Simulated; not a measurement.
## CH$_{4}$ClFOSi: molecular dynamics (part 1 of 2)

CH$_{4}$ClFOSi, SMILES FC(Cl)O[SiH3], computed with RKS r2SCAN-d3bj/6-31G*.

The geometry comes from this level: PBE0-D4/def2-TZVP. Figures and captions count atoms from 1; the log counts them from 0 in places.

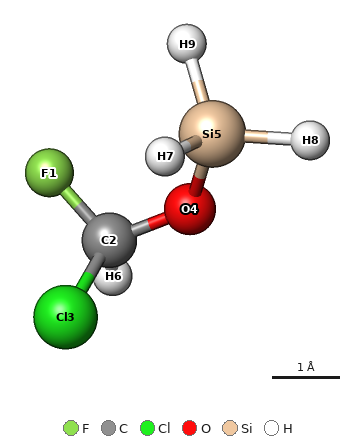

The structure as given in the input (ball-and-stick view, seen at a tilt; atoms are numbered from 1 in the order of the input).

## The input
```yaml
crystal:
  periodic: [false, false, false]
  atoms:
    - {symbol: F, position_ang: [1.574058, 1.019827, 0.123722]}
    - {symbol: C, position_ang: [1.150671, -0.135413, 0.701822]}
    - {symbol: Cl, position_ang: [1.872624, -1.489145, -0.237129]}
    - {symbol: O, position_ang: [-0.187071, -0.195666, 0.735266]}
    - {symbol: Si, position_ang: [-1.239224, 0.168705, -0.518810]}
    - {symbol: H, position_ang: [1.566255, -0.197582, 1.706792]}
    - {symbol: H, position_ang: [-0.799106, -0.485774, -1.771783]}
    - {symbol: H, position_ang: [-2.535976, -0.367537, -0.055552]}
    - {symbol: H, position_ang: [-1.313731, 1.636286, -0.701529]}
basis:
  gaussian: {orbitals: "6-31G*"}
hamiltonian: {xc: {name: r2SCAN}, dispersion: d3bj}
md: {timestep: 2 fs, n_steps: 30, ensemble: nvt_langevin, temperature: 1500, initial_velocities: maxwell_boltzmann, friction: 0.01, seed: 406}
```

Launched with:
```bash
dft run in.yaml --threads 4 --pin off --events-out ev --progress --plain --max-ram 10444MiB
```

## What the program printed
```
Warning: the engine holds no damping parameters fitted to this dispersion correction and functional, so the run takes those fitted to r2scan beside the three-body term, which d3bj leaves out (hamiltonian.dispersion, under Limitations)
Functional definition: r2SCAN
  name "r2SCAN"
  cite "Furness, Kaplan, Ning, Perdew & Sun, J. Phys. Chem. Lett. 11, 8208 (2020) doi:10.1021/acs.jpclett.0c02405"
  cite "Furness, Kaplan, Ning, Perdew & Sun, J. Phys. Chem. Lett. 11, 9248 (2020) doi:10.1021/acs.jpclett.0c03077"
  parent r2scan
  parameter k0 = 0.174
  parameter k1 = 0.065
  parameter a1 = 4.9479
  exchange = r2scan_x(k0 = k0, k1 = k1, a1 = a1)
  correlation = r2scan_c
1039 factors; their error is unknown
mean field evaluation 1: about -26258.6259 eV, gradient 4.3e1 eV
mean field evaluation 2: about -26251.1945 eV, gradient 7.7e1 eV
mean field evaluation 4: about -26261.6340 eV, gradient 4.2e0 eV
mean field evaluation 8: about -26261.6647 eV, gradient 2.9e-2 eV
mean field evaluation 16: about -26261.5886 eV, gradient 5.9e-5 eV
mean field -26261.58864351 eV, -965.0955819050 hartree, gradient 1.9e-5 eV, S^2 0.000000; 0 other end points of the search recorded, 0 dependent functions left out
the calculation of the forces begins
reference -26261.58865263 eV, -965.0955822400 hartree; 29, 29 occupied and 62, 62 virtual orbitals, 1039 factors
md step     0: t =     0.00 fs  T =  1333.3 K  F+E_penalty+E_count = -26261.64173566 eV  E_kin = 1.551120 eV  (28 SCF iters)
these checks for a lower state are left out or cut short: starts, cluster_reference, orbital_swaps, neighbouring_geometries, increment
1039 factors; their error is unknown
mean field -26261.36654303 eV, -965.0874198629 hartree, gradient 1.1e-5 eV, S^2 0.000000; 0 other end points of the search recorded, 0 dependent functions left out
the calculation of the forces begins
reference -26261.36655212 eV, -965.0874201969 hartree; 29, 29 occupied and 62, 62 virtual orbitals, 1039 factors
md step     1: t =     2.00 fs  T =  1099.0 K  F+E_penalty+E_count = -26261.41966292 eV  E_kin = 1.278552 eV  (31 SCF iters, 3 dispersion substeps)
[... from here on the SCF iterations and repeated set-up lines of each step are left out, up to the last step ...]
md step     2: t =     4.00 fs  T =   892.3 K  F+E_penalty+E_count = -26261.08466068 eV  E_kin = 1.038051 eV  (31 SCF iters, 3 dispersion substeps)
md step     3: t =     6.00 fs  T =   826.4 K  F+E_penalty+E_count = -26261.00678179 eV  E_kin = 0.961425 eV  (32 SCF iters, 3 dispersion substeps)
md step     4: t =     8.00 fs  T =   888.3 K  F+E_penalty+E_count = -26261.10403737 eV  E_kin = 1.033439 eV  (31 SCF iters, 3 dispersion substeps)
md step     5: t =    10.00 fs  T =   745.8 K  F+E_penalty+E_count = -26260.96403429 eV  E_kin = 0.867608 eV  (30 SCF iters, 3 dispersion substeps)
md step     6: t =    12.00 fs  T =   932.3 K  F+E_penalty+E_count = -26260.92641869 eV  E_kin = 1.084637 eV  (31 SCF iters, 3 dispersion substeps)
md step     7: t =    14.00 fs  T =  1125.6 K  F+E_penalty+E_count = -26261.23913526 eV  E_kin = 1.309406 eV  (30 SCF iters, 3 dispersion substeps)
md step     8: t =    16.00 fs  T =   980.3 K  F+E_penalty+E_count = -26261.23905984 eV  E_kin = 1.140445 eV  (30 SCF iters, 3 dispersion substeps)
md step     9: t =    18.00 fs  T =   894.4 K  F+E_penalty+E_count = -26261.14772174 eV  E_kin = 1.040460 eV  (31 SCF iters, 3 dispersion substeps)
md step    10: t =    20.00 fs  T =   835.3 K  F+E_penalty+E_count = -26261.13808776 eV  E_kin = 0.971741 eV  (30 SCF iters, 3 dispersion substeps)
md step    11: t =    22.00 fs  T =   894.3 K  F+E_penalty+E_count = -26261.23589535 eV  E_kin = 1.040336 eV  (32 SCF iters, 3 dispersion substeps)
md step    12: t =    24.00 fs  T =   872.6 K  F+E_penalty+E_count = -26261.19982051 eV  E_kin = 1.015098 eV  (29 SCF iters, 3 dispersion substeps)
md step    13: t =    26.00 fs  T =   773.1 K  F+E_penalty+E_count = -26260.99920603 eV  E_kin = 0.899323 eV  (30 SCF iters, 3 dispersion substeps)
md step    14: t =    28.00 fs  T =   873.4 K  F+E_penalty+E_count = -26261.04323468 eV  E_kin = 1.016113 eV  (30 SCF iters, 3 dispersion substeps)
md step    15: t =    30.00 fs  T =   849.6 K  F+E_penalty+E_count = -26261.01116880 eV  E_kin = 0.988356 eV  (31 SCF iters, 3 dispersion substeps)
md step    16: t =    32.00 fs  T =   706.0 K  F+E_penalty+E_count = -26260.87396805 eV  E_kin = 0.821360 eV  (32 SCF iters, 3 dispersion substeps)
md step    17: t =    34.00 fs  T =   716.1 K  F+E_penalty+E_count = -26260.83280067 eV  E_kin = 0.833066 eV  (31 SCF iters, 3 dispersion substeps)
md step    18: t =    36.00 fs  T =   815.6 K  F+E_penalty+E_count = -26261.05017383 eV  E_kin = 0.948855 eV  (30 SCF iters, 3 dispersion substeps)
md step    19: t =    38.00 fs  T =   943.9 K  F+E_penalty+E_count = -26261.25331056 eV  E_kin = 1.098094 eV  (30 SCF iters, 3 dispersion substeps)
md step    20: t =    40.00 fs  T =   855.4 K  F+E_penalty+E_count = -26261.12122641 eV  E_kin = 0.995121 eV  (31 SCF iters, 3 dispersion substeps)
md step    21: t =    42.00 fs  T =   743.3 K  F+E_penalty+E_count = -26261.11525441 eV  E_kin = 0.864664 eV  (31 SCF iters, 3 dispersion substeps)
md step    22: t =    44.00 fs  T =   849.2 K  F+E_penalty+E_count = -26261.15469515 eV  E_kin = 0.987933 eV  (30 SCF iters, 3 dispersion substeps)
md step    23: t =    46.00 fs  T =   708.6 K  F+E_penalty+E_count = -26260.89126729 eV  E_kin = 0.824333 eV  (31 SCF iters, 3 dispersion substeps)
md step    24: t =    48.00 fs  T =   482.5 K  F+E_penalty+E_count = -26260.62525887 eV  E_kin = 0.561367 eV  (32 SCF iters, 3 dispersion substeps)
md step    25: t =    50.00 fs  T =   616.2 K  F+E_penalty+E_count = -26260.74135026 eV  E_kin = 0.716867 eV  (30 SCF iters, 3 dispersion substeps)
md step    26: t =    52.00 fs  T =   860.5 K  F+E_penalty+E_count = -26261.10740732 eV  E_kin = 1.001061 eV  (28 SCF iters, 3 dispersion substeps)
md step    27: t =    54.00 fs  T =   890.0 K  F+E_penalty+E_count = -26261.07693058 eV  E_kin = 1.035351 eV  (28 SCF iters, 3 dispersion substeps)
md step    28: t =    56.00 fs  T =   881.1 K  F+E_penalty+E_count = -26260.97658117 eV  E_kin = 1.025033 eV  (29 SCF iters, 3 dispersion substeps)
md step    29: t =    58.00 fs  T =   892.9 K  F+E_penalty+E_count = -26261.15168127 eV  E_kin = 1.038699 eV  (30 SCF iters, 3 dispersion substeps)
these checks for a lower state are left out or cut short: starts, cluster_reference, orbital_swaps, neighbouring_geometries, increment
1039 factors; their error is unknown
mean field -26260.85201979 eV, -965.0685114825 hartree, gradient 1.1e-5 eV, S^2 0.000000; 0 other end points of the search recorded, 0 dependent functions left out
the calculation of the forces begins
reference -26260.85202866 eV, -965.0685118083 hartree; 29, 29 occupied and 62, 62 virtual orbitals, 1039 factors
1039 factors; their error is unknown
mean field evaluation 256: about -26260.9253 eV, gradient 2.3e-1 eV
mean field -26260.85201979 eV, -965.0685114825 hartree, gradient 1.5e-5 eV, S^2 0.000000; 1 other end points of the search recorded, 0 dependent functions left out
the calculation of the forces begins
reference -26260.85202866 eV, -965.0685118083 hartree; 29, 29 occupied and 62, 62 virtual orbitals, 1039 factors
md step    30: t =    60.00 fs  T =   537.8 K  F+E_penalty+E_count = -26260.90545823 eV  E_kin = 0.625657 eV  (30 SCF iters, 3 dispersion substeps)
```

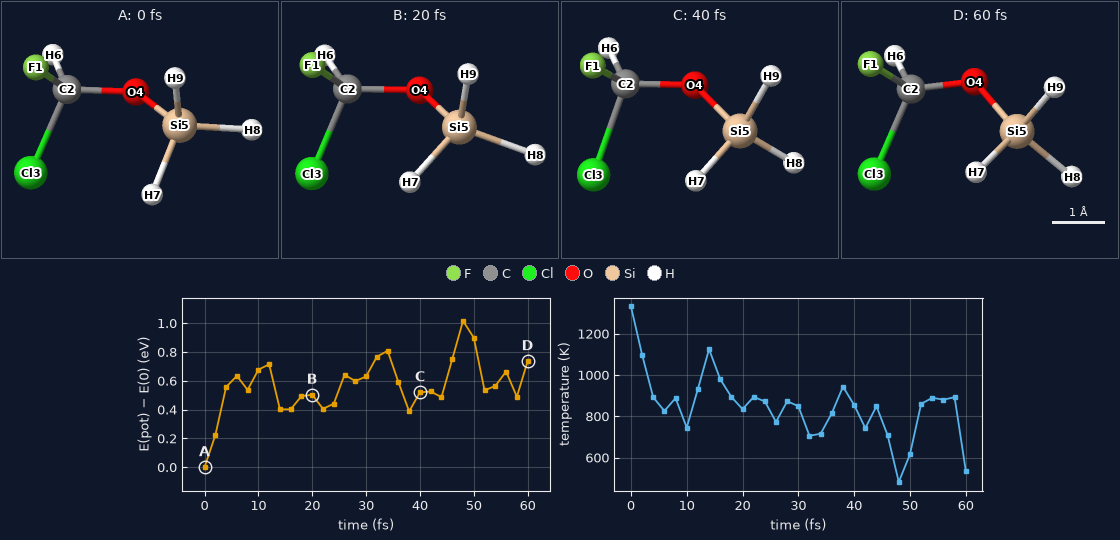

Frames of the molecular dynamics (ball-and-stick, seen at a tilt) above the curves, on which the letters mark them. The trajectory kept here has 31 frames over 60 fs. The temperature starts at 1333 K, ranges from 483 to 1333 K and averages 772 K over the second half. The potential energy ends 0.736 eV above its first value. After an unweighted best fit of the last frame on the first, the root-mean-square displacement is 0.41 Å.

```
Total energy: -26260.90546710 eV, -965.0704756348 hartree
Atom 0 at     2.071668     0.890884    -0.206110 Å, force    -0.377045     0.460571    -1.107527 eV/Å
Atom 1 at     1.368856     0.018066     0.592394 Å, force     6.452318    -0.526971     0.410292 eV/Å
Atom 2 at     1.649040    -1.623358    -0.164509 Å, force    -0.643748    -0.217344    -0.104174 eV/Å
Atom 3 at     0.217482     0.416592     0.869211 Å, force    -4.498059     0.798083     0.492519 eV/Å
Atom 4 at    -1.009775     0.378417    -0.257018 Å, force    -2.968995     0.384499    -1.476577 eV/Å
Atom 5 at     1.984553     0.033438     1.472360 Å, force     0.233923    -0.702571     0.873437 eV/Å
Atom 6 at    -0.652333     0.214615    -1.709753 Å, force     0.392788    -0.540740     0.560837 eV/Å
Atom 7 at    -2.120533    -0.625363     0.216877 Å, force     1.145782     0.797794    -0.368362 eV/Å
Atom 8 at    -1.631365     1.756529    -0.426772 Å, force     0.263035    -0.453320     0.719555 eV/Å
Dipole moment:    -0.252914     0.087847     0.162693 e Å
```

## Trajectory as extended XYZ (Å, eV, eV/Å), 22 of the 31 frames kept, from step=0 to step=30
```
9
Properties=species:S:1:pos:R:3:forces:R:3 step=0 time_fs=0.0 energy=-26261.64174 temperature=1333.3
F     1.5741    1.0198    0.1237    0.1064   0.3570  -0.2319
C     1.1507   -0.1354    0.7018    0.0793   0.1611   0.3228
Cl    1.8726   -1.4891   -0.2371    0.2201  -0.4351  -0.2990
O    -0.1871   -0.1957    0.7353   -0.1715  -0.2212   0.4853
Si   -1.2392    0.1687   -0.5188   -0.1280   0.1128  -0.2724
H     1.5663   -0.1976    1.7068   -0.0097  -0.0220   0.1070
H    -0.7991   -0.4858   -1.7718   -0.0087  -0.0073  -0.0632
H    -2.5360   -0.3675   -0.0556   -0.0449  -0.0007  -0.0107
H    -1.3137    1.6363   -0.7015   -0.0429   0.0554  -0.0379
9
Properties=species:S:1:pos:R:3:forces:R:3 step=1 time_fs=2.0 energy=-26261.41966 temperature=1099.0
F     1.5921    1.0238    0.0998    0.0898  -0.0530  -0.0892
C     1.1622   -0.1418    0.6713   -0.2198   0.3730   1.1360
Cl    1.8538   -1.5046   -0.2277    0.3283  -0.5680  -0.5984
O    -0.1790   -0.1754    0.7488   -0.4318  -0.2413  -0.0607
Si   -1.2294    0.1830   -0.5122   -1.5781  -1.3252  -0.0262
H     1.5156   -0.2353    1.6988    0.4891   0.2469  -0.0472
H    -0.8028   -0.5589   -1.7765   -0.1499   0.6248   0.4935
H    -2.6361   -0.4455   -0.0533    1.5570   0.7945  -0.4761
H    -1.3147    1.6516   -0.5824   -0.0845   0.1485  -0.3317
9
Properties=species:S:1:pos:R:3:forces:R:3 step=3 time_fs=6.0 energy=-26261.00678 temperature=826.4
F     1.6333    1.0401    0.0518   -0.1687  -1.0814   0.2756
C     1.1866   -0.1527    0.6282   -1.0509   1.2318   2.0525
Cl    1.8217   -1.5321   -0.2096    0.4553  -0.8314  -1.1080
O    -0.1750   -0.1330    0.7731    0.2899  -0.3485  -0.6208
Si   -1.2133    0.2054   -0.5002   -2.1866  -1.4354   0.4657
H     1.4808   -0.2780    1.6731    1.0033   0.5990  -0.1664
H    -0.8193   -0.6252   -1.7214    0.0347   1.0026   0.2868
H    -2.6325   -0.5104   -0.0911    1.7021   1.0811  -0.4052
H    -1.3483    1.6912   -0.3901   -0.0791  -0.2178  -0.7802
9
Properties=species:S:1:pos:R:3:forces:R:3 step=4 time_fs=8.0 energy=-26261.10404 temperature=888.3
F     1.6554    1.0451    0.0243   -0.4179  -1.4780   0.3601
C     1.1921   -0.1578    0.6147   -1.2181   1.8525   1.7038
Cl    1.8116   -1.5445   -0.2029    0.3934  -0.9481  -1.2635
O    -0.1775   -0.1113    0.7863    1.0036  -0.5253  -0.5871
Si   -1.2087    0.2107   -0.4937   -1.2397  -0.4059   0.4716
H     1.5256   -0.2642    1.6343    0.8995   0.5548   0.3109
H    -0.8217   -0.6038   -1.6892    0.2859   0.8010  -0.1735
H    -2.5219   -0.4620   -0.1561    0.3323   0.4053   0.0897
H    -1.3678    1.6957   -0.3324   -0.0391  -0.2564  -0.9121
9
Properties=species:S:1:pos:R:3:forces:R:3 step=6 time_fs=12.0 energy=-26260.92642 temperature=932.3
F     1.7013    1.0500   -0.0333   -0.9570  -1.7973   0.3648
C     1.1985   -0.1460    0.6063   -0.2271   2.3016   1.8828
Cl    1.7983   -1.5675   -0.1958    0.0576  -0.6908  -1.0200
O    -0.1719   -0.0696    0.8139    1.8782  -0.6654  -0.4217
Si   -1.1979    0.2263   -0.4785    2.2650   0.7623  -0.3065
H     1.6714   -0.1729    1.5979   -0.1441   0.2576  -0.2331
H    -0.7789   -0.5001   -1.6744    0.5580   0.3459  -0.6269
H    -2.3830   -0.3550   -0.2522   -3.3576  -1.6123   1.0495
H    -1.3887    1.6439   -0.3711   -0.0731   1.0983  -0.6890
9
Properties=species:S:1:pos:R:3:forces:R:3 step=7 time_fs=14.0 energy=-26261.23913 temperature=1125.6
F     1.7294    1.0490   -0.0613   -1.2123  -1.7190   0.3048
C     1.2077   -0.1272    0.6062    0.3354   2.0721   1.5081
Cl    1.7906   -1.5779   -0.1934   -0.0813  -0.4606  -0.8079
O    -0.1599   -0.0550    0.8271    1.8666  -0.4570  -0.4437
Si   -1.1887    0.2403   -0.4701   -0.3443  -1.0911  -0.2191
H     1.7463   -0.1187    1.5662   -0.5318   0.0693  -0.1221
H    -0.7203   -0.4263   -1.7018    0.3322   0.3270  -0.1935
H    -2.5027   -0.3715   -0.2555   -0.2705  -0.2697   0.4403
H    -1.3989    1.6380   -0.4339   -0.0940   1.5290  -0.4669
```

Run time: the run behind this (9 atoms in its input) took 47 s of wall time on 4 threads of AMD EPYC 7B13. The host was shared, so the time is rough. The program was a development build.
